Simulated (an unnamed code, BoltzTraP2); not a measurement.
**Band extrema and thermoelectric coefficients of Ga2O3**

Aim: where do the bands of Ga2O3 have their extrema, how heavy are electrons and holes, and what Seebeck coefficient follows?

Program: the unnamed code. Level of theory: DFT LDA, scalar-relativistic, plane waves, PAW. Results are calculated unless marked as measured.

**Measured values to reproduce.**

For Ga2O3, monoclinic beta (nominally undoped (-201) EFG wafer, 0.65 mm thick, 300 K), “Theoretical and experimental investigation of optical absorption anisotropy in beta-Ga2O3” (2015, arxiv:1511.02601) gives, by polarised optical absorption, Tauc extrapolation: band gap (optical absorption edge, E parallel to [102]) 4.52 eV [Absorption onset of a 0.65 mm thick n-type (-201) wafer, a different sample from the E||c …].

“Cd acceptors in Ga2O3, an atomistic view” (2019, arxiv:1908.09569) quotes from earlier work for Ga2O3, beta, monoclinic (bulk crystal): effective mass (electron, conduction band minimum at Gamma) 0.28 m_e [literature value quoted in passing in the theory part; direction and method not stated].

**1. Starting point**

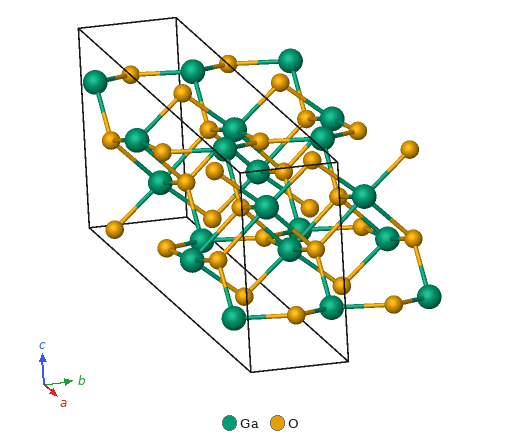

The cell as given, slightly off an axis (gallium teal, oxygen orange). 1×2×1 cells are drawn. This picture shows the conventional cell, with its axes. Some periodic images of atoms are drawn too.

**2. A first look on a coarse mesh**

A cheap first run: it tells metal from semiconductor and sets the mesh and the occupations of what follows.

Input file input.yaml:

```yaml
crystal:
  lattice:
    - [6.107, -1.51855, 0.0]
    - [6.107, 1.51855, 0.0]
    - [-1.385989, 0.0, 5.630009]
  atoms:
    - { symbol: Ga, position: [0.0905, 0.0905, 0.7946] }
    - { symbol: Ga, position: [0.9095, 0.9095, 0.2054] }
    - { symbol: Ga, position: [0.65866, 0.65866, 0.31402] }
    - { symbol: Ga, position: [0.34134, 0.34134, 0.68598] }
    - { symbol: O, position: [0.1645, 0.1645, 0.1098] }
    - { symbol: O, position: [0.8355, 0.8355, 0.8902] }
    - { symbol: O, position: [0.1733, 0.1733, 0.5632] }
    - { symbol: O, position: [0.8267, 0.8267, 0.4368] }
    - { symbol: O, position: [0.4959, 0.4959, 0.2566] }
    - { symbol: O, position: [0.5041, 0.5041, 0.7434] }
kpoints:
  mp_grid: { grid: [6, 6, 4] }
hamiltonian:
  xc: lda
scf:
  occupations: { method: gaussian, width: 0.05 }
output:
  forces: true
  stress: true
  eigenvalues: true
```

On the command line:

```
> dft run input.yaml --threads 4 --pin off --max-ram 10240MiB --backend cpu --events-out ev --progress --plain --runs-dir out
```

Numbers of over 12 decimals in the logs are rounded to 6 here.

What it wrote:

```text
basis.fft_grid_basis auto: the FFT boxes are laid along the combinations [[1, -1, 0], [0, 1, 0], [0, 0, 1]] of the cell's own vectors, 3.037, 6.293 and 5.798 Å long. The dense box has 24×45×40 points. Along the cell's own vectors, as sized, it would have 45×45×40, 1.88 times as many. Of the 4 symmetry operations that the crystal satisfies within crystal.symmetry.tolerance (time reversal apart; of a slab, those that k [...]
Engine: dft, x86_64-unknown-linux-gnu
Pseudopotentials: kind: paw
Pseudopotential: Ga, paw, valence charge 13, recommended cutoff 420 eV (normal), Ga.paw
Pseudopotential: O, paw, valence charge 6, recommended cutoff 420 eV (normal), O.paw
Functional definition: SPW92
  exchange = slater_x
  correlation = pw_c
Crystal: 10 atoms, lattice volume = 104.423 Å³
Basis set: ecut = 420 eV, 2037 PW (Γ), FFT grids on a1−a2, a2, a3
Bands: 54, of which v1, the nominal top of the filled ones, is band 44 counted from 1 (43 counted from 0)
Symmetry: 4 space group operations
Space group: C2/m (ITA 12), of the structure as read, at distance tolerance 4.7e-5 Å
k-points: 47 of 144
Non-local potential: Ga, projectors of the file, l = 0: 2, l = 1: 2, l = 2: 3, l = 3: 1
Non-local potential: O, projectors of the file, l = 0: 2, l = 1: 2, l = 2: 1
PAW form: soft (Blöchl's): semilocal exchange-correlation on the pseudo side does not see the compensation charge
PAW frozen core: Ga, regenerated for the run's functional, and the local potential with it (the file was generated under x = pbe(κ = 0.804, μ = 0.219515), c = pbe(β = 0.066725))
PAW frozen core: O, regenerated for the run's functional, and the local potential with it (the file was generated under x = pbe(κ = 0.804, μ = 0.219515), c = pbe(β = 0.066725))
PAW one-centre angular grid: Ga, 590 points (default); XC on 64 Gauss nodes
PAW one-centre angular grid: O, 110 points (default); XC on 64 Gauss nodes
Initial density: superposition of atomic densities (neutral atoms: chi_scale 0, normalization atom), corrected by the library's trained network
Initial wavefunctions: pseudopotential atomic-orbital guess
Functional: x = slater, c = lda
SCF iter   1: F=—  HF=-18163.969014 eV  |F-HF|=—  |Δ(HF+E_count)|=         —  Δρ=1.91e-2  dr2=3.17e-1  ethr=1.77e-3  ⟨swp⟩=6.0  Hψ=9343  notcnv=0  defer=23
preconditioner: auto → Resta (q_TF=auto, 2.652 Å⁻¹)  ε∞=4.8  [insulator: Δε(μ)=2.151 eV  Ē_g=17.596 eV  σ=0.050 eV  W_gap=1.00  n_scr=34 (ndim 8)  ℏωp=34.1 eV  f_vac=0.014  D(μ)=0.00/eV (n_scr^D=0)  ε∞_Penn≈4.8]
SCF iter   2: F=—  HF=-18163.877346 eV  |F-HF|=—  |Δ(HF+E_count)|=   9.17e-2  Δρ=4.14e-3  dr2=7.48e-3  ethr=3.60e-4  ⟨swp⟩=2.0  Hψ=3846  notcnv=0  defer=188
SCF iter   3: F=—  HF=-18163.875444 eV  |F-HF|=—  |Δ(HF+E_count)|=   1.90e-3  Δρ=2.02e-3  dr2=2.27e-3  ethr=8.50e-6  ⟨swp⟩=2.4  Hψ=4020  notcnv=0  defer=94
automatic band count: iteration 3 solves 52 bands in place of 54: the levels show a gap, and the empty bands left out lie too high to hold charge; the band table lists the bands solved (type scf.n_extra_bands for more)
SCF iter   4: F=—  HF=-18163.874883 eV  |F-HF|=—  |Δ(HF+E_count)|=   5.60e-4  Δρ=5.30e-4  dr2=2.00e-4  ethr=2.58e-6  ⟨swp⟩=2.9  Hψ=4855  notcnv=0  defer=94
SCF iter   5: F=—  HF=-18163.874759 eV  |F-HF|=—  |Δ(HF+E_count)|=   1.25e-4  Δρ=1.42e-4  dr2=1.50e-5  ethr=2.27e-7  ⟨swp⟩=2.0  Hψ=4228  notcnv=0  defer=94
SCF iter   6: F=—  HF=-18163.874764 eV  |F-HF|=—  |Δ(HF+E_count)|=   5.07e-6  Δρ=2.72e-5  dr2=6.31e-7  ethr=1.71e-8  ⟨swp⟩=3.0  Hψ=4481  notcnv=0  defer=94
SCF iter   7: F=—  HF=-18163.874764 eV  |F-HF|=—  |Δ(HF+E_count)|=   1.16e-8  Δρ=1.43e-5  dr2=1.78e-7  ethr=1.14e-10  ⟨swp⟩=8.6  Hψ=10460  notcnv=0
SCF iter   8: F=-18163.874764 eV  HF=-18163.874764 eV  |F-HF|=3.54e-9  |Δ(HF+E_count)|=   5.01e-8  Δρ=3.98e-6  dr2=1.26e-8  ethr=1.14e-10  ⟨swp⟩=4.0  Hψ=8712  notcnv=0
SCF 1 converged in 8 iterations: F = -18163.874764 eV  dr2 = 1.26e-8
  greatest PAW one-centre occupation: 0.998 electrons in one spin orbital (limit 2), on the Ga atom at site 3 (counted from 0), in its partial waves of l = 2
SCF converged after 8 iterations
Free energy (F): -18163.874764 eV
Harris-Foulkes:  -18163.874764 eV  (|F-HF|=3.54e-9)
Internal energy: -18163.874764 eV  (E = F + TS)
E sigma→0 (E₀):  -18163.874764 eV
Fermi energy:    8.994442 eV
--- Per-component energies (eV) ---
  E_band       = -126.248551
  E_kinetic    = 1514.322453
  E_local      = -9096.366552  (includes V_loc(G=0)·N_el)
  E_nonlocal   = 2039.699223
  E_hartree    = 4071.297910
  E_xc         = -703.741164
  E_vxc        = -786.888853  (∫ρ·V_xc dr)
  E_paw        = -8571.823141  (= ΣΔE_a)
  E_vpaw       = -1939.628495  (= ΣTr[D̂ρ^β])
  E_aug_tail   = 0.014523  (compensation charges beyond the density's cutoff)
  E_ewald      = -7424.773464
  E_core_change = 7.495449  (= ΣΔE_core)
  E_smearing   = -0.000000  (= −TS)
  E_closure    = 0.000000  (closes the sum)
  Σ components = -18163.874764   (vs F -18163.874764, Δ=0.00e0)
--- Forces (eV/Å), atoms counted from 1 ---
  atom   1  Ga     0.01811633    -0.00000000     0.05620498
  atom   2  Ga    -0.01811633     0.00000000    -0.05620498
  atom   3  Ga    -0.00929118    -0.00000000     0.02171975
  atom   4  Ga     0.00929118     0.00000000    -0.02171975
  atom   5  O     -0.07408326     0.00000000    -0.04830504
  atom   6  O      0.07408326    -0.00000000     0.04830504
  atom   7  O      0.03813718     0.00000000    -0.02091276
  atom   8  O     -0.03813718    -0.00000000     0.02091276
  atom   9  O      0.03412683     0.00000000    -0.01795702
  atom  10  O     -0.03412683    -0.00000000     0.01795702
  max |Σ_I F_I| component: 1.39e-17 eV/Å
--- Stress (GPa, compression-positive) ---
       -3.737925       0.000000      -0.024891
        0.000000      -3.994665       0.000000
       -0.024892       0.000000      -4.420510
  P = ⅓ Tr σ = -4.0510 GPa (-40.510 kbar)
--- Band table (eV; the first three rows and the last of 47) ---
  k-point 0: bands = [... 40 lower, 7.1645, 7.3496, 7.5419, 7.8140, 10.1608, 13.3891, 14.3776, 14.4460, ... 4 higher]
  k-point 1: bands = [... 40 lower, 7.1809, 7.2538, 7.3560, 7.5647, 11.0934, 13.5736, 14.2090, 14.5898, ... 4 higher]
  k-point 2: bands = [... 40 lower, 7.1652, 7.1951, 7.3200, 7.5275, 12.5193, 12.6373, 14.4270, 14.8781, ... 4 higher]
  k-point 46: bands = [... 40 lower, 7.1794, 7.2132, 7.2285, 7.8281, 12.9239, 13.0411, 13.9743, 14.2363, ... 4 higher]
```

Wall time 8.7 s (4 threads of Intel Xeon at 2.50GHz (Skylake/Cascade Lake), shared host); peak memory 0.57 GiB.

Reading the cycles: dr2 is the Hartree energy of the density residual (eV), the measure of convergence; HF is the Harris–Foulkes estimate of the energy, which meets the free energy F at convergence.

This step gave:

- free energy: -18163.8748 eV
- pressure: -4.051 GPa
- energy per atom: -1816.3875 eV
- volume per atom: 10.44 Å³/atom
- VBM k: -0.5, -0.5, -0.5
- CBM k: 0, 0, 0
- gap on the ground-state mesh: 2.333 eV
- direct gap on the ground-state mesh: 2.347 eV

Force by atom:

```csv
atom,x (eV/Å),y (eV/Å),z (eV/Å),size
Ga1,0.0181,0.0000,0.0562,0.0591
Ga2,-0.0181,0.0000,-0.0562,0.0591
Ga3,-0.0093,0.0000,0.0217,0.0236
Ga4,0.0093,0.0000,-0.0217,0.0236
O5,-0.0741,0.0000,-0.0483,0.0884
O6,0.0741,0.0000,0.0483,0.0884
O7,0.0381,0.0000,-0.0209,0.0435
O8,-0.0381,0.0000,0.0209,0.0435
O9,0.0341,0.0000,-0.0180,0.0386
O10,-0.0341,0.0000,0.0180,0.0386
```

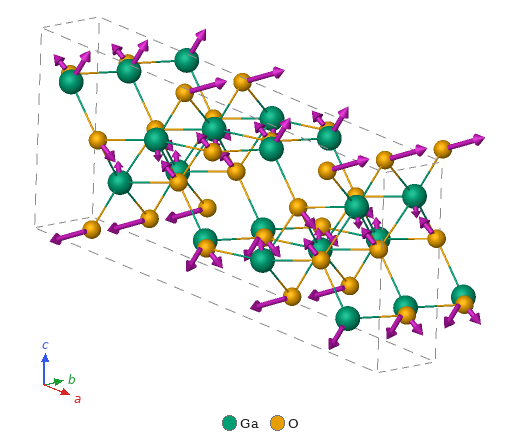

Force as arrows, the longest 0.0884 eV/Å. 1×2×1 conventional cells are drawn. Some periodic images of atoms are drawn too.

The cell starts stretched (-4.1 GPa), and the mesh shows a gap of 2.33 eV.

**3. The cell as tabulated**

The cell keeps its given size, so that the results do not carry the functional's error in volume. The ions relax in it.

input.yaml: that of step 2 with these lines changed.

```diff
@@ -17,3 +17,3 @@
 kpoints:
-  mp_grid: { grid: [6, 6, 4] }
+  mp_grid: { grid: [10, 10, 6] }
 hamiltonian:
@@ -21,3 +21,3 @@
 scf:
-  occupations: { method: gaussian, width: 0.05 }
+  occupations: { method: gaussian, width: 0.02 }
 output:
@@ -26 +26,6 @@
   eigenvalues: true
+  populations: true
+relax:
+  adjacent_minimum: "off"
+  f_tol: 0.001
+  max_steps: 60
```

What it wrote:

```text
[...]
Crystal: 10 atoms, lattice volume = 104.423 Å³
Basis set: ecut = 420 eV, 2037 PW (Γ), FFT grids on a1−a2, a2, a3
Bands: 54, of which v1, the nominal top of the filled ones, is band 44 counted from 1 (43 counted from 0)
Symmetry: 4 space group operations
[...]
k-points: 172 of 600
[...]
SCF iter   1: F=—  HF=-18163.969910 eV  |F-HF|=—  |Δ(HF+E_count)|=         —  Δρ=1.91e-2  dr2=3.18e-1  ethr=1.77e-3  ⟨swp⟩=6.1  Hψ=34320  notcnv=0  defer=27
[...]
SCF iter   8: F=-18163.875493 eV  HF=-18163.875493 eV  |F-HF|=3.79e-9  |Δ(HF+E_count)|=   4.81e-8  Δρ=3.88e-6  dr2=1.19e-8  ethr=1.14e-10  ⟨swp⟩=4.0  Hψ=32082  notcnv=0
SCF 1 converged in 8 iterations: F = -18163.875493 eV  dr2 = 1.19e-8
[...]
relax step   1: F+E_penalty+E_count = -18163.87549283 eV  Δ(F+E_penalty+E_count) = +0.000e0 eV  max|allowed force component| = 7.375e-2 eV/Å  Δτ_max = 0.0000 Å  (8 SCF iters, dr2 threshold 1.00e-7 eV, accepted)
[...]
iter 1 solved again at ethr=3.35e-7 eV; its pass at ethr=3.10e-3 eV (dr2=2.95e-4 eV) is discarded
[...]
SCF iter   5: F=-18163.876456 eV  HF=-18163.876456 eV  |F-HF|=1.95e-7  |Δ(HF+E_count)|=   5.98e-8  Δρ=1.77e-5  dr2=2.46e-7  ethr=3.86e-10  ⟨swp⟩=9.0  Hψ=39618  notcnv=0
SCF 2 converged in 5 iterations: F = -18163.876456 eV  dr2 = 2.46e-7
relax step   2: F+E_penalty+E_count = -18163.87645583 eV  Δ(F+E_penalty+E_count) = -9.630e-4 eV  max|allowed force component| = 4.409e-2 eV/Å  Δτ_max = 0.0083 Å  (5 SCF iters, dr2 threshold 3.40e-7 eV, accepted)
SCF iter   1: F=—  HF=-18163.876830 eV  |F-HF|=—  |Δ(HF+E_count)|=         —  Δρ=9.15e-4  dr2=2.75e-4  ethr=2.69e-6  ⟨swp⟩=2.0  Hψ=20834  notcnv=0  defer=670
[...]
SCF iter   6: F=-18163.876754 eV  HF=-18163.876754 eV  |F-HF|=2.11e-10  |Δ(HF+E_count)|=   5.87e-8  Δρ=2.87e-6  dr2=1.05e-8  ethr=1.38e-10  ⟨swp⟩=8.9  Hψ=37880  notcnv=0
SCF 3 converged in 6 iterations: F = -18163.876754 eV  dr2 = 1.05e-8
relax step   3: F+E_penalty+E_count = -18163.87675417 eV  Δ(F+E_penalty+E_count) = -2.983e-4 eV  max|allowed force component| = 1.128e-2 eV/Å  Δτ_max = 0.0067 Å  (6 SCF iters, dr2 threshold 1.21e-7 eV, accepted)
[...]
relax step   4: F+E_penalty+E_count = -18163.87675968 eV  Δ(F+E_penalty+E_count) = -5.513e-6 eV  max|allowed force component| = 1.445e-2 eV/Å  Δτ_max = 0.0017 Å  (6 SCF iters, dr2 threshold 8.32e-9 eV, accepted)
[...]
relax step   5: F+E_penalty+E_count = -18163.87677180 eV  Δ(F+E_penalty+E_count) = -1.212e-5 eV  max|allowed force component| = 3.993e-3 eV/Å  Δτ_max = 0.0010 Å  (6 SCF iters, dr2 threshold 1.37e-8 eV, accepted)
SCF iter   1: F=—  HF=-18163.876773 eV  |F-HF|=—  |Δ(HF+E_count)|=         —  Δρ=6.68e-5  dr2=1.41e-6  ethr=2.85e-8  ⟨swp⟩=2.0  Hψ=19780  notcnv=0
[...]
SCF iter   5: F=-18163.876773 eV  HF=-18163.876773 eV  |F-HF|=2.40e-10  |Δ(HF+E_count)|=  4.18e-10  Δρ=6.25e-7  dr2=4.35e-10  ethr=1.38e-12  ⟨swp⟩=6.4  Hψ=35588  notcnv=0
SCF 6 converged in 5 iterations: F = -18163.876773 eV  dr2 = 4.35e-10
relax step   6: F+E_penalty+E_count = -18163.87677309 eV  Δ(F+E_penalty+E_count) = -1.292e-6 eV  max|allowed force component| = 3.722e-4 eV/Å  Δτ_max = 0.0003 Å  (5 SCF iters, accepted)
SCF converged after 5 iterations
Free energy (F): -18163.876773 eV
[...]
Internal energy: -18163.876773 eV  (E = F + TS)
E sigma→0 (E₀):  -18163.876773 eV
Fermi energy:    9.002925 eV
[...]
--- Forces (eV/Å), atoms counted from 1 ---
  atom   1  Ga    -0.00019838     0.00000000     0.00007464
  atom   2  Ga     0.00019838    -0.00000000    -0.00007464
  atom   3  Ga     0.00013556     0.00000000    -0.00004557
  atom   4  Ga    -0.00013556    -0.00000000     0.00004557
  atom   5  O     -0.00003609    -0.00000000     0.00021125
  atom   6  O      0.00003609     0.00000000    -0.00021125
  atom   7  O     -0.00012931     0.00000000     0.00001190
  atom   8  O      0.00012931    -0.00000000    -0.00001190
  atom   9  O     -0.00037218     0.00000000    -0.00002973
  atom  10  O      0.00037218    -0.00000000     0.00002973
  max |Σ_I F_I| component: 0.00e0 eV/Å
--- Stress (GPa, compression-positive) ---
       -3.457573       0.000000       0.094026
        0.000000      -3.837361       0.000000
        0.094026       0.000000      -4.124299
  P = ⅓ Tr σ = -3.8064 GPa (-38.064 kbar)
--- Band table (eV; the first three rows and the last of 172) ---
  k-point 0: bands = [... 40 lower, 7.1585, 7.3523, 7.5395, 7.8164, 10.1668, 13.3983, 14.3955, 14.4611, ... 6 higher]
  k-point 1: bands = [... 40 lower, 7.1801, 7.2051, 7.4902, 7.5934, 10.6468, 13.5326, 14.3000, 14.5435, ... 6 higher]
  k-point 2: bands = [... 40 lower, 7.1830, 7.2667, 7.2864, 7.5477, 11.5917, 13.4030, 14.2636, 14.7076, ... 6 higher]
  k-point 171: bands = [... 40 lower, 7.1900, 7.2024, 7.2192, 7.8285, 12.9326, 13.0522, 13.9637, 14.2634, ... 6 higher]
--- Relaxed structure (6 steps of the walk, 6 accepted, 0 SCFs on fresh bases) ---
  F+E_penalty+E_count = -18163.87677309 eV   max|allowed force component| = 3.722e-4 eV/Å
  atoms:
    - { symbol: Ga, position: [0.090465, 0.090465, 0.794955] }
    - { symbol: Ga, position: [0.909535, 0.909535, 0.205045] }
    - { symbol: Ga, position: [0.658413, 0.658413, 0.314755] }
    - { symbol: Ga, position: [0.341587, 0.341587, 0.685245] }
    - { symbol: O, position: [0.163296, 0.163296, 0.109955] }
    - { symbol: O, position: [0.836704, 0.836704, 0.890045] }
    - { symbol: O, position: [0.173640, 0.173640, 0.563839] }
    - { symbol: O, position: [0.826360, 0.826360, 0.436161] }
    - { symbol: O, position: [0.495913, 0.495913, 0.256953] }
    - { symbol: O, position: [0.504087, 0.504087, 0.743047] }
--- Löwdin populations: 10 sites ---
  site symbol       q [e]
     0     Ga     11.9966
     1     Ga     11.9966
     2     Ga     12.0257
     3     Ga     12.0257
     4      O      6.6242
     5      O      6.6242
     6      O      6.5973
     7      O      6.5973
     8      O      6.6169
     9      O      6.6169
  spilling = 0.003162 (of n_electrons = 88.000000)
```

Wall time 2.7 min (4 threads); peak memory 0.96 GiB.

Step by step:

```csv
step,energy less that of the first step (eV),largest force component (eV/Å)
1,0.0000,0.0737
2,-0.0010,0.0441
3,-0.0013,0.0113
4,-0.0013,0.0144
5,-0.0013,0.0040
6,-0.0013,0.0004
```

The run keeps the 4 symmetry operations that it works with, so distortions that break them were not tested.

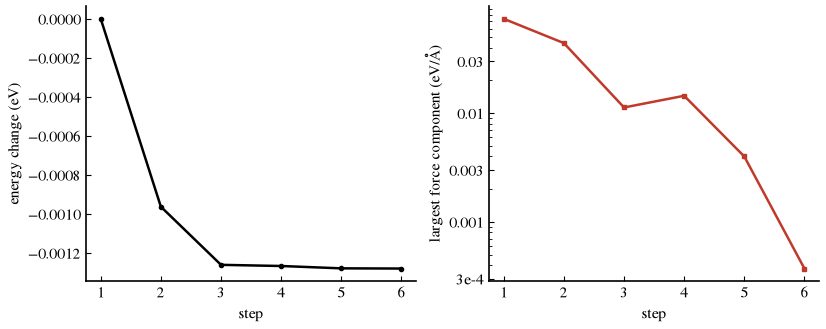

Energy and largest force along the relaxation.

The atoms that moved most (Å):

```csv
atom,dx,dy,dz,length
O5,-0.015,0.000,0.001,0.015
O6,0.015,0.000,-0.001,0.015
Ga4,0.004,0.000,-0.004,0.006
Ga3,-0.004,0.000,0.004,0.006
```

Numbers from this step:

- free energy: -18163.8768 eV
- pressure: -3.806 GPa
- energy per atom: -1816.3877 eV
- VBM k: 0.4, -0.5, -0.5
- gap on the ground-state mesh: 2.328 eV
- direct gap on the ground-state mesh: 2.350 eV

First to last step the energy falls by 0.001 eV; the largest move, 0.015 Å, is that of O5 and 1 other atom alike.

(Part 1 of 4 ends here.)

[Launcher and loader lines and one remark on files are left out of these logs.]

[Logs are printed without paths, hosts, clocks, repeated set-up lines and the standing remarks that a program may print on its own settings, such as how far it seeks lower states.]

[Hosts, paths, dates, database ids (printed as entryN), source tags and the programs' standing remarks are cut or masked in the printed files.]
